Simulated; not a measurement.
Input file:

```
crystal:
  lattice:
    - [3.3717317774, 0.0, 0.0]
    - [-1.6858658887, 2.920005374, 0.0]
    - [0.0, 0.0, 5.26147191]
  atoms:
    - { symbol: Lu, position: [0.0, 0.0, 0.0] }
    - { symbol: Zr, position: [0.33333333, 0.66666667, 0.5] }
basis:
  ecutwfc: 500
  fft_grid_basis: typed
kpoints:
  mp_grid: { grid: [12, 12, 6] }
hamiltonian:
  xc: r2scan
  pseudopotentials: { kind: paw }
scf:
  occupations: { method: gaussian, width: 0.05 }
output:
  forces: true
  stress: true
  eigenvalues: true
  bader: true
  write_density: true
  volumetric_format: npy
  elf: true
```

Run with:

```sh
dft run input.yaml --threads 1 --pin off --max-ram 2560MiB --backend cpu --events-out ev --progress --plain --runs-dir out
```

The picture shows the conventional cell (a = 3.37 Å, b = 3.37 Å, c = 5.26 Å, α = 90.00°, β = 90.00°, γ = 120.00°).

Space group P-6m2. The cell comes from a database of computed structures, not from a measurement.

Theory: DFT r2SCAN, scalar-relativistic, plane waves, PAW.

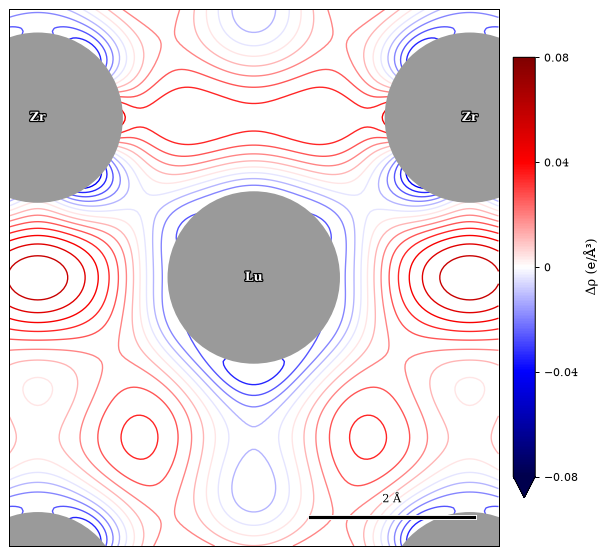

LuZr. Density of the crystal less the sum of free-atom densities: a map on the (110) plane of the conventional cell, with grey discs over the atomic cores. Cores are masked to 1.0 Å (Lu) and 1.0 Å (Zr).

Core electrons are frozen (PAW), so the fields are smoothed inside the atomic spheres.

Question: Where does charge go when the atoms form this crystal?

Answer: Lu–Zr (3.27 Å): Δρ is about zero at the midpoint.
Lu–Lu (3.37 Å): Δρ is −0.009 e/Å³ at the midpoint (this contact isn't in the plane drawn).
Zr–Zr (3.37 Å): Δρ is +0.013 e/Å³ at the midpoint (this contact isn't in the plane drawn).
Over the whole cell, outside the masked cores, the largest gain, 0.06 e/Å³, lies 1.9 Å from a zirconium nucleus and 2.6 Å from a lutetium one, and the largest loss lies at the edge of the masked cores of Lu and Zr.
In all about 0.24 e an atom is rearranged against the free atoms.

Question: Metal or insulator at this level?

Answer: It is metallic at this level of theory.

The run behind this (2 atoms in its input) took 40 s of wall time on one thread of Arm Neoverse V2, with a peak memory of 0.51 GiB. The host was shared with other jobs. The program was a development build.
